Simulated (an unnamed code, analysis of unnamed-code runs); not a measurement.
# Migration in Ba2ZnF6 (I4/mmm): V_F hop (2.8 Å), charge +1, part 3 of 4

Aim: the barrier of one jump in Ba2ZnF6 (I4/mmm) at charge +1: V_F hop (2.8 Å). The model is a cell of 36 host atoms with 1 F taken out; F is the atom that moves.

unnamed code; plane-wave PAW DFT, LDA; nudged elastic band between two relaxed defect structures at fixed charge in a uniform background.

So far: Set-up; Relaxation of the start point, charge +1; Relaxation of the end point, charge +1.

## Step 4: Nudged elastic band, charge +1

5 movable images are laid between the ends on a pair-potential path, which keeps atoms from colliding in the first guess. Each image feels the true force across the path and a spring force along it. The highest image is set to climb to the top of the path.

This step: plane-wave PAW DFT, LDA; nudged elastic band between two relaxed defect structures at fixed charge in a uniform background.

Input file qp1.neb/input.yaml:

```yaml
crystal:
  lattice:
    - [0.0, -8.07388578, 0.0]
    - [8.07388578, 0.0, 0.0]
    - [-2.01847145, 2.01847145, 7.75712518]
  atoms:
    - { symbol: Ba, position: [0.42057919, 0.41597511, 0.70478145] }
    - { symbol: Ba, position: [0.07672135, 0.07503875, 0.29284414] }
    - { symbol: Zn, position: [0.25193816, 0.25299484, 0.0060369] }
    - { symbol: F, position: [0.31452119, 0.31868099, 0.25096674] }
    - { symbol: F, position: [0.19006786, 0.18617078, 0.75865452] }
    - { symbol: F, position: [0.28546986, 0.00270065, 0.01086551] }
    - { symbol: F, position: [0.12642476, 0.37055966, 0.49841993] }
    - { symbol: F, position: [0.37093491, 0.12131155, 0.49731517] }
    - { symbol: F, position: [-0.00036925, 0.21765162, 0.00080414] }
    - { symbol: Ba, position: [0.41746993, 0.93283776, 0.70741514] }
    - { symbol: Ba, position: [0.08035423, 0.57584233, 0.31283137] }
    - { symbol: Zn, position: [0.24945293, 0.74896164, -0.00467481] }
    - { symbol: F, position: [0.31851697, 0.80218589, 0.23782223] }
    - { symbol: F, position: [0.18279894, 0.69404364, 0.75318023] }
    - { symbol: F, position: [0.21325466, 0.5007732, -0.00327868] }
    - { symbol: F, position: [0.12485764, 0.87646068, 0.49434197] }
    - { symbol: F, position: [0.38517833, 0.62944253, 0.5189111] }
    - { symbol: F, position: [-0.0167588, 0.77994132, -0.01904321] }
    - { symbol: Ba, position: [0.93551325, 0.41713513, 0.70397795] }
    - { symbol: Ba, position: [0.57557754, 0.07795375, 0.31141954] }
    - { symbol: Zn, position: [0.7485855, 0.25136407, -0.00451262] }
    - { symbol: F, position: [0.80959297, 0.32125332, 0.23795885] }
    - { symbol: F, position: [0.68877737, 0.18465497, 0.75292519] }
    - { symbol: F, position: [0.71620551, -0.01234743, -0.01567195] }
    - { symbol: F, position: [0.6289735, 0.3821928, 0.51570911] }
    - { symbol: F, position: [0.87770514, 0.12523812, 0.49269452] }
    - { symbol: F, position: [0.50057315, 0.28618329, 0.00039851] }
    - { symbol: Ba, position: [0.93203397, 0.93365097, 0.69991747] }
    - { symbol: Ba, position: [0.5750677, 0.57422793, 0.30903429] }
    - { symbol: Zn, position: [0.75180697, 0.7537908, 0.01298552] }
    - { symbol: F, position: [0.80362913, 0.80268141, 0.25463275] }
    - { symbol: F, position: [0.76705983, 0.50483118, -0.03907893] }
    - { symbol: F, position: [0.62705027, 0.87237142, 0.51678711] }
    - { symbol: F, position: [0.87174307, 0.62658825, 0.51677929] }
    - { symbol: F, position: [0.50191343, 0.71662241, -0.04034027] }
total_charge: 1
basis:
  ecutwfc: 420
  xc_grid: 2
hamiltonian:
  xc: lda
kpoints:
  mp_grid: { grid: [1, 1, 1] }
scf:
  occupations: { method: fixed }
  max_iter: 60
output:
  forces: true
neb:
  images: 5
  f_tol: 0.05
  climbing: true
  initial_path: idpp
  max_iterations: 45
  order_check: false
  final_atoms:
    - { symbol: Ba, position: [0.41761338, 0.42670688, 0.71206949] }
    - { symbol: Ba, position: [0.07517455, 0.07480354, 0.30742744] }
[... 14 atom lines left out ...]
    - { symbol: F, position: [0.38896067, 0.61460415, 0.49960032] }
    - { symbol: F, position: [-0.00140261, 0.79253861, -0.0093561] }
    - { symbol: Ba, position: [0.93930325, 0.42871768, 0.71531512] }
[... 3 atom lines left out ...]
    - { symbol: F, position: [0.70039513, 0.22110526, 0.7572088] }
[... 1 atom line left out ...]
    - { symbol: F, position: [0.68734001, 0.64850584, 0.75364472] }
[... 3 atom lines left out ...]
    - { symbol: Ba, position: [0.57628744, 0.57670938, 0.2865928] }
    - { symbol: Zn, position: [0.7537892, 0.74676699, -0.00299772] }
[... 1 atom line left out ...]
    - { symbol: F, position: [0.80236177, 0.50672304, 0.03202573] }
    - { symbol: F, position: [0.62642368, 0.87149959, 0.50073839] }
    - { symbol: F, position: [0.86668566, 0.61483522, 0.50032872] }
    - { symbol: F, position: [0.50388101, 0.71462732, 0.01043253] }
```

Run with:

```sh
$ dft run input.yaml --threads 4 --pin off --max-ram 7536MiB --backend cpu --events-out ev --progress --plain --runs-dir out
```

Numbers of over 12 decimals in the logs are rounded to 6 here.

What it wrote:

```text
[...]
Warning: neb: disabling space-group detection — the band's intermediate images generally break the endpoint symmetry, so no spatial operation reduces the k-mesh or symmetrises the density, except that a semilocal band can use its path's symmetry ahead of [...]
[...]
parallel-image band execution: 4 concurrent image workers
NEB image 0
Crystal: 35 atoms, lattice volume = 505.669 Å³
Basis set: ecut = 420 eV, 9911 PW (Γ), exchange–correlation on 108×108×120 points (8 copies of the dense FFT grid, shifted against one another)
Bands: 179, of which v1, the nominal top of the filled ones, is band 144 counted from 1 (143 counted from 0)
Symmetry: 1 space group operations
k-points: 1
[...]
SCF iter   1: F=—  HF=-77541.444474 eV  |F-HF|=—  |Δ(HF+E_count)|=         —  Δρ=1.09e-2  dr2=5.32e-1  ethr=1.77e-3  ⟨swp⟩=5.0  Hψ=605  notcnv=0  defer=33
[...]
SCF iter  10: F=-77541.283454 eV  HF=-77541.283454 eV  |F-HF|=1.86e-8  |Δ(HF+E_count)|=   5.83e-8  Δρ=4.04e-6  dr2=8.05e-8  ethr=3.47e-11  ⟨swp⟩=4.0  Hψ=607  notcnv=0
SCF 1 converged in 10 iterations: F = -77541.283454 eV  dr2 = 8.05e-8
[...]
NSCF: frozen V_eff on 1 k-points
NEB image 6
SCF iter   1: F=—  HF=-77541.839556 eV  |F-HF|=—  |Δ(HF+E_count)|=         —  Δρ=1.08e-2  dr2=4.85e-1  ethr=1.77e-3  ⟨swp⟩=5.0  Hψ=605  notcnv=0  defer=33
[...]
SCF iter   9: F=-77541.693130 eV  HF=-77541.693130 eV  |F-HF|=8.82e-9  |Δ(HF+E_count)|=   2.55e-7  Δρ=3.00e-6  dr2=4.62e-8  ethr=3.47e-11  ⟨swp⟩=3.0  Hψ=622  notcnv=0
SCF 2 converged in 9 iterations: F = -77541.693130 eV  dr2 = 4.62e-8
[...]
NEB end point (image 0): max|allowed force component| = 9.009e-3 eV/Å (the criterion of neb.relax_end_points is 1.000e-2)
NEB end point (image 6): max|allowed force component| = 2.467e-3 eV/Å (the criterion of neb.relax_end_points is 1.000e-2)
NEB image 1
SCF iter   1: F=—  HF=-77541.248774 eV  |F-HF|=—  |Δ(HF+E_count)|=         —  Δρ=1.09e-2  dr2=5.42e-1  ethr=1.77e-3  ⟨swp⟩=5.0  Hψ=605  notcnv=0  defer=33
[...]
SCF iter  10: F=-77541.083343 eV  HF=-77541.083343 eV  |F-HF|=1.76e-8  |Δ(HF+E_count)|=   5.17e-8  Δρ=3.93e-6  dr2=7.29e-8  ethr=3.47e-11  ⟨swp⟩=4.0  Hψ=606  notcnv=0
SCF 3 converged in 10 iterations: F = -77541.083343 eV  dr2 = 7.29e-8
NEB image 2
SCF iter   1: F=—  HF=-77540.963513 eV  |F-HF|=—  |Δ(HF+E_count)|=         —  Δρ=1.09e-2  dr2=5.33e-1  ethr=1.77e-3  ⟨swp⟩=5.0  Hψ=606  notcnv=0  defer=33
[...]
SCF iter  10: F=-77540.797908 eV  HF=-77540.797908 eV  |F-HF|=1.45e-8  |Δ(HF+E_count)|=   5.65e-8  Δρ=3.42e-6  dr2=4.89e-8  ethr=3.47e-11  ⟨swp⟩=4.0  Hψ=607  notcnv=0
SCF 4 converged in 10 iterations: F = -77540.797908 eV  dr2 = 4.89e-8
NEB image 3
SCF iter   1: F=—  HF=-77540.824824 eV  |F-HF|=—  |Δ(HF+E_count)|=         —  Δρ=1.10e-2  dr2=5.20e-1  ethr=1.77e-3  ⟨swp⟩=5.0  Hψ=608  notcnv=0  defer=32
[...]
SCF iter  10: F=-77540.662660 eV  HF=-77540.662660 eV  |F-HF|=1.97e-8  |Δ(HF+E_count)|=   3.19e-8  Δρ=2.97e-6  dr2=3.05e-8  ethr=3.47e-11  ⟨swp⟩=4.0  Hψ=560  notcnv=0
SCF 5 converged in 10 iterations: F = -77540.662660 eV  dr2 = 3.05e-8
NEB image 4
SCF iter   1: F=—  HF=-77540.965085 eV  |F-HF|=—  |Δ(HF+E_count)|=         —  Δρ=1.10e-2  dr2=5.05e-1  ethr=1.77e-3  ⟨swp⟩=5.0  Hψ=605  notcnv=0  defer=33
[...]
SCF iter  10: F=-77540.810523 eV  HF=-77540.810523 eV  |F-HF|=2.35e-8  |Δ(HF+E_count)|=   6.37e-9  Δρ=3.00e-6  dr2=3.18e-8  ethr=3.47e-11  ⟨swp⟩=4.0  Hψ=585  notcnv=0
SCF 6 converged in 10 iterations: F = -77540.810523 eV  dr2 = 3.18e-8
NEB image 5
SCF iter   1: F=—  HF=-77541.412910 eV  |F-HF|=—  |Δ(HF+E_count)|=         —  Δρ=1.10e-2  dr2=4.93e-1  ethr=1.77e-3  ⟨swp⟩=5.0  Hψ=605  notcnv=0  defer=33
[...]
SCF iter   9: F=-77541.263871 eV  HF=-77541.263871 eV  |F-HF|=6.60e-8  |Δ(HF+E_count)|=   1.62e-7  Δρ=4.93e-6  dr2=9.09e-8  ethr=3.47e-11  ⟨swp⟩=3.0  Hψ=675  notcnv=0
SCF 7 converged in 9 iterations: F = -77541.263871 eV  dr2 = 9.09e-8
NEB iter   1: max|band force component| = 8.347e-1 eV/Å  barrier→ = 0.6208 eV  barrier← = 1.0305 eV  Δτ_max = 0.2000 Å  (68 SCF iters)
NEB image 1
[...]
iter 1 solved again at ethr=2.98e-4 eV; its pass at ethr=3.10e-3 eV (dr2=8.59e-1 eV) is discarded
[...]
SCF iter   9: F=-77541.008054 eV  HF=-77541.008054 eV  |F-HF|=3.49e-9  |Δ(HF+E_count)|=   1.90e-7  Δρ=2.81e-6  dr2=4.01e-8  ethr=3.47e-11  ⟨swp⟩=3.0  Hψ=752  notcnv=0
SCF 8 converged in 9 iterations: F = -77541.008054 eV  dr2 = 4.01e-8
NEB image 2
[...]
SCF iter   9: F=-77540.714015 eV  HF=-77540.714015 eV  |F-HF|=8.73e-10  |Δ(HF+E_count)|=   2.51e-7  Δρ=3.22e-6  dr2=5.33e-8  ethr=3.47e-11  ⟨swp⟩=3.0  Hψ=676  notcnv=0
SCF 9 converged in 9 iterations: F = -77540.714015 eV  dr2 = 5.33e-8
NEB image 3
[...]
SCF iter   9: F=-77540.576308 eV  HF=-77540.576308 eV  |F-HF|=5.24e-9  |Δ(HF+E_count)|=   3.31e-7  Δρ=3.12e-6  dr2=5.48e-8  ethr=3.47e-11  ⟨swp⟩=3.0  Hψ=677  notcnv=0
SCF 10 converged in 9 iterations: F = -77540.576308 eV  dr2 = 5.48e-8
NEB image 4
[...]
SCF iter   9: F=-77540.745885 eV  HF=-77540.745885 eV  |F-HF|=1.28e-8  |Δ(HF+E_count)|=   2.72e-7  Δρ=3.31e-6  dr2=5.69e-8  ethr=3.47e-11  ⟨swp⟩=3.0  Hψ=701  notcnv=0
SCF 11 converged in 9 iterations: F = -77540.745885 eV  dr2 = 5.69e-8
NEB image 5
[...]
SCF iter   9: F=-77541.266046 eV  HF=-77541.266046 eV  |F-HF|=7.97e-9  |Δ(HF+E_count)|=   1.10e-7  Δρ=2.89e-6  dr2=4.22e-8  ethr=3.47e-11  ⟨swp⟩=3.0  Hψ=624  notcnv=0
SCF 12 converged in 9 iterations: F = -77541.266046 eV  dr2 = 4.22e-8
NEB iter   2: max|band force component| = 1.761e0 eV/Å  barrier→ = 0.7071 eV  barrier← = 1.1168 eV  Δτ_max = 0.0998 Å  (45 SCF iters)
NEB image 1
[...]
SCF iter   9: F=-77541.167036 eV  HF=-77541.167036 eV  |F-HF|=2.72e-9  |Δ(HF+E_count)|=   1.40e-7  Δρ=1.98e-6  dr2=2.10e-8  ethr=3.47e-11  ⟨swp⟩=4.0  Hψ=615  notcnv=0
SCF 13 converged in 9 iterations: F = -77541.167036 eV  dr2 = 2.10e-8
NEB image 2
[...]
SCF iter   9: F=-77540.968177 eV  HF=-77540.968177 eV  |F-HF|=5.03e-9  |Δ(HF+E_count)|=   1.14e-7  Δρ=2.22e-6  dr2=2.90e-8  ethr=3.47e-11  ⟨swp⟩=4.0  Hψ=615  notcnv=0
SCF 14 converged in 9 iterations: F = -77540.968177 eV  dr2 = 2.90e-8
NEB image 3
[...]
SCF iter   9: F=-77540.904001 eV  HF=-77540.904001 eV  |F-HF|=7.86e-10  |Δ(HF+E_count)|=   5.97e-8  Δρ=2.45e-6  dr2=3.59e-8  ethr=3.47e-11  ⟨swp⟩=4.0  Hψ=614  notcnv=0
SCF 15 converged in 9 iterations: F = -77540.904001 eV  dr2 = 3.59e-8
NEB image 4
[...]
SCF iter   9: F=-77541.055807 eV  HF=-77541.055807 eV  |F-HF|=1.08e-9  |Δ(HF+E_count)|=   6.92e-8  Δρ=3.06e-6  dr2=5.41e-8  ethr=3.47e-11  ⟨swp⟩=4.0  Hψ=614  notcnv=0
SCF 16 converged in 9 iterations: F = -77541.055807 eV  dr2 = 5.41e-8
NEB image 5
[...]
SCF iter   9: F=-77541.470833 eV  HF=-77541.470833 eV  |F-HF|=2.51e-8  |Δ(HF+E_count)|=   7.51e-8  Δρ=2.51e-6  dr2=4.65e-8  ethr=3.47e-11  ⟨swp⟩=3.0  Hψ=687  notcnv=0
SCF 17 converged in 9 iterations: F = -77541.470833 eV  dr2 = 4.65e-8
NEB iter   3: max|band force component| = 6.112e-1 eV/Å  barrier→ = 0.3795 eV  barrier← = 0.7891 eV  Δτ_max = 0.0403 Å  (45 SCF iters)
[... from here on, the SCF cycles and remarks between the steps are left out ...]
NEB iter   4: max|band force component| = 3.429e-1 eV/Å  barrier→ = 0.3625 eV  barrier← = 0.7722 eV  CI = image 3  Δτ_max = 0.1960 Å  (36 SCF iters)
NEB iter   5: max|band force component| = 1.777e-1 eV/Å  barrier→ = 0.3506 eV  barrier← = 0.7602 eV  CI = image 3  Δτ_max = 0.0660 Å  (42 SCF iters)
NEB iter   6: max|band force component| = 6.400e-2 eV/Å  barrier→ = 0.3464 eV  barrier← = 0.7561 eV  CI = image 3  Δτ_max = 0.0616 Å  (36 SCF iters)
NEB iter   7: max|band force component| = 7.118e-2 eV/Å  barrier→ = 0.3403 eV  barrier← = 0.7499 eV  CI = image 3  Δτ_max = 0.0308 Å  (38 SCF iters)
NEB iter   8: max|band force component| = 5.497e-2 eV/Å  barrier→ = 0.3377 eV  barrier← = 0.7474 eV  CI = image 3  Δτ_max = 0.0307 Å  (35 SCF iters)
NEB iter   9: max|band force component| = 6.824e-2 eV/Å  barrier→ = 0.3363 eV  barrier← = 0.7460 eV  CI = image 3  Δτ_max = 0.0154 Å  (35 SCF iters)
NEB iter  10: max|band force component| = 6.571e-2 eV/Å  barrier→ = 0.3354 eV  barrier← = 0.7451 eV  CI = image 3  Δτ_max = 0.0153 Å  (35 SCF iters)
NEB iter  11: max|band force component| = 2.971e-2 eV/Å  barrier→ = 0.3348 eV  barrier← = 0.7445 eV  CI = image 3  Δτ_max = 0.0184 Å  (34 SCF iters)
NEB image 3
[...]
SCF iter   6: F=-77540.949198 eV  HF=-77540.949198 eV  |F-HF|=1.51e-7  |Δ(HF+E_count)|=   3.78e-8  Δρ=5.59e-6  dr2=9.96e-8  ethr=3.47e-11  ⟨swp⟩=4.0  Hψ=614  notcnv=0
SCF 58 converged in 6 iterations: F = -77540.949198 eV  dr2 = 9.96e-8
NEB image 1
[...]
NEB image 2
[...]
NEB image 4
[...]
NEB image 5
[...]
NEB image 3
[...]
the band table was solved once a step of the walk had ended and its energy, with any forces and stress, was formed, with the checks that follow a solve (895 applications of the Hamiltonian). They found nothing against the state; [...]
NEB iter  12: max|band force component| = 4.189e-2 eV/Å  barrier→ = 0.3343 eV  barrier← = 0.7439 eV  CI = image 3  Δτ_max = 0.0000 Å  (6 SCF iters)
SCF converged after 6 iterations
Free energy (F): -77540.949198 eV
[...]
Internal energy: -77540.949198 eV  (E = F + TS)
E sigma→0 (E₀):  -77540.949198 eV
Fermi energy:    5.908298 eV
[...]
--- Forces (eV/Å), atoms counted from 1 ---
  atom   1  Ba    -0.00054055    -0.00313248     0.00039926
  atom   2  Ba     0.00029660     0.00158248    -0.00136000
  [... 14 atoms left out ...]
  atom  17  F      0.00157643     0.00090586    -0.00114526
  [... 1 atom left out ...]
  atom  19  Ba    -0.00074076     0.00443420    -0.00134072
  [... 3 atoms left out ...]
  atom  23  F      0.00105385     0.00003014     0.00206201
  [... 1 atom left out ...]
  atom  25  F      0.00244522     0.00130915    -0.00184879
  [... 3 atoms left out ...]
  atom  29  Ba    -0.00184659    -0.00287712     0.00181245
  atom  30  Zn    -0.00580472    -0.00160358     0.00317837
  [... 1 atom left out ...]
  atom  32  F      0.00221628     0.00416030    -0.00215004
  atom  33  F      0.00014277     0.00290467    -0.00003163
  atom  34  F      0.00032845    -0.00269798    -0.00000545
  [... 1 atom left out ...]
  max |Σ_I F_I| component: 3.37e-5 eV/Å
--- Band table (eV) ---
[...]
this run last wrote the band of iteration 12 to <dir>; this run last wrote the band within `neb.f_tol` of iteration 11 to <dir>
--- NEB band (7 images, 12 band iterations, 455 SCF iterations) ---
  forward barrier  = 0.334256 eV
  backward barrier = 0.743931 eV
  climbing image's point = of an order that was not read
  energies are F+E_penalty+E_count in eV, relative to image 0
  image     s (Å)  Δ vs image 0  max|band force component| (eV/Å)
      0    0.0000      0.000000                                 —
      1    0.5584      0.025318                          1.144e-2
      2    1.1167      0.219660                          4.189e-2
  *   3    1.6774      0.334256                          8.113e-3
      4    2.2939      0.166840                          3.548e-2
      5    2.9082     -0.304820                          1.826e-2
      6    3.5227     -0.409676                                 —
  climbing-image geometry (image 3):
  cell:  # Å, volume = 505.6686 Å³
    - [0.0, -8.07388578, 0.0]
    - [8.07388578, 0.0, 0.0]
    - [-2.01847145, 2.01847145, 7.75712518]
  atoms:
    - { symbol: Ba, position: [0.408786, 0.423730, 0.709688] }
    - { symbol: Ba, position: [0.072163, 0.075723, 0.298345] }
    - { symbol: Zn, position: [0.256405, 0.251226, 0.011121] }
    - { symbol: F, position: [0.347125, 0.316569, 0.256361] }
    - { symbol: F, position: [0.177834, 0.182156, 0.762821] }
    - { symbol: F, position: [0.279792, 0.001999, 0.015102] }
    - { symbol: F, position: [0.121164, 0.370810, 0.490731] }
    - { symbol: F, position: [0.376000, 0.129221, 0.502031] }
    - { symbol: F, position: [0.009205, 0.236309, 0.031856] }
    - { symbol: Ba, position: [0.414399, 0.932215, 0.706138] }
    - { symbol: Ba, position: [0.077557, 0.576155, 0.300374] }
    - { symbol: Zn, position: [0.252481, 0.749838, -4.279027742879585e-5] }
    - { symbol: F, position: [0.326524, 0.803016, 0.242023] }
    - { symbol: F, position: [0.184820, 0.694634, 0.757559] }
    - { symbol: F, position: [0.227812, 0.498868, -0.000997] }
    - { symbol: F, position: [0.122032, 0.878409, 0.492987] }
    - { symbol: F, position: [0.365845, 0.631914, 0.508143] }
    - { symbol: F, position: [-0.009801, 0.768480, -0.012035] }
    - { symbol: Ba, position: [0.943241, 0.424949, 0.713175] }
    - { symbol: Ba, position: [0.572643, 0.066010, 0.306296] }
    - { symbol: Zn, position: [0.748775, 0.249471, -0.003542] }
    - { symbol: F, position: [0.778589, 0.295377, 0.238787] }
    - { symbol: F, position: [0.707562, 0.202354, 0.754381] }
    - { symbol: F, position: [0.726776, -0.024420, -0.044710] }
    - { symbol: F, position: [0.653986, 0.511975, 0.620872] }
    - { symbol: F, position: [0.870727, 0.133149, 0.498515] }
    - { symbol: F, position: [0.494533, 0.261446, -0.027241] }
    - { symbol: Ba, position: [0.929881, 0.932166, 0.700878] }
    - { symbol: Ba, position: [0.580859, 0.577979, 0.323246] }
    - { symbol: Zn, position: [0.752292, 0.749072, 0.006860] }
    - { symbol: F, position: [0.796539, 0.823591, 0.250600] }
    - { symbol: F, position: [0.782650, 0.507902, 0.005127] }
    - { symbol: F, position: [0.626533, 0.875629, 0.520346] }
    - { symbol: F, position: [0.885762, 0.628028, 0.503103] }
    - { symbol: F, position: [0.503436, 0.722656, -0.036639] }
```

It took 2.7 min on 4 threads of Arm Neoverse V1, shared host; peak memory 1.6 GiB; 6.9 min of CPU time.

The column dr2 measures how far the density is from self-consistency, as an energy; F and HF (Harris–Foulkes) agree once it is small.

The path, image by image:

```csv
image,path (Å),energy (eV),"F25: x, y, z (Å)"
0,0.000,0.0000,"2.045, -4.037, 4.000"
1,0.558,0.0253,"2.152, -4.027, 4.103"
2,1.117,0.2197,"2.499, -4.022, 4.443"
3,1.677,0.3343,"2.880, -4.027, 4.816"
4,2.294,0.1668,"3.224, -4.038, 5.288"
5,2.908,-0.3048,"3.508, -4.054, 5.716"
6,3.523,-0.4097,"3.715, -4.028, 5.846"
```

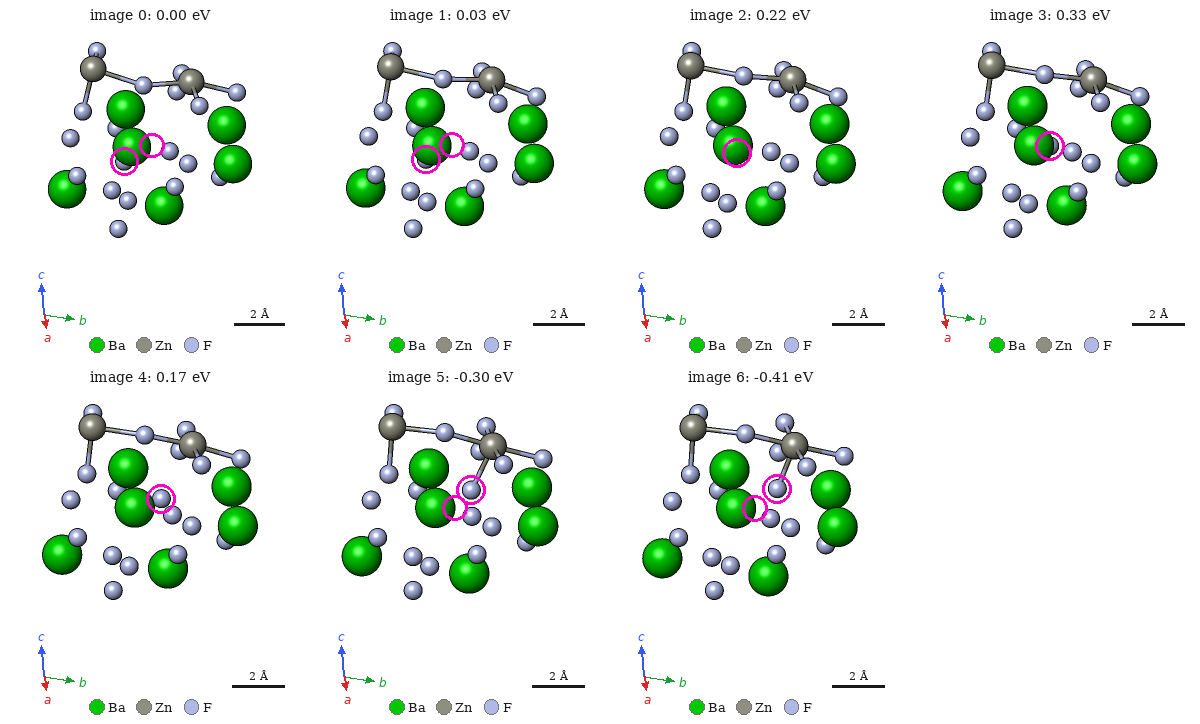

Images along the path; F25 is ringed. A ring with no atom in it marks the middle of the ideal hop.

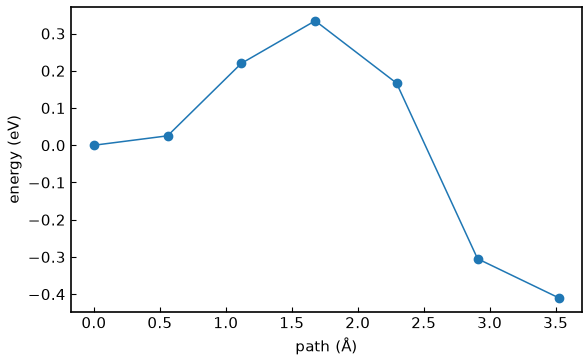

Energy along the path.

Numbers from this step:

* free energy: -77540.9492 eV
* barrier forward: 0.3343 eV
* barrier backward: 0.7439 eV
* end less start: -0.4097 eV
* hop length: 2.489 Å

Track of the atom that was set to move:

```csv
image,x (Å),y (Å),z (Å),nearest neighbour,distance (Å)
0,2.045,-4.037,4,Ba,2.535
1,2.152,-4.027,4.103,Ba,2.519
2,2.499,-4.022,4.443,Ba,2.445
3,2.88,-4.027,4.816,Ba,2.433
4,3.224,-4.038,5.288,Ba,2.479
5,3.508,-4.054,5.716,Zn,1.985
6,3.715,-4.028,5.846,Zn,1.912
```

The band met its tolerance of 0.05 eV/Å after 12 iterations, with image 3 on top (the start counts as 0). F25, which moves farthest between the ends, has 4 Ba at 2.53 to 2.59 Å and 6 F at 2.77 to 2.91 Å nearest at the start and 3 Ba at 2.43 to 2.57 Å and 2 F at 2.57 Å at the top.

(Continued in part 4 of 4.)

[Logs are printed without paths, hosts, clocks, repeated set-up lines and the standing remarks that a program may print on its own settings, such as how far it seeks lower states.]

[Hosts, paths, dates, database ids (printed as entryN), source tags and the programs' standing remarks are cut or masked in the printed files.]
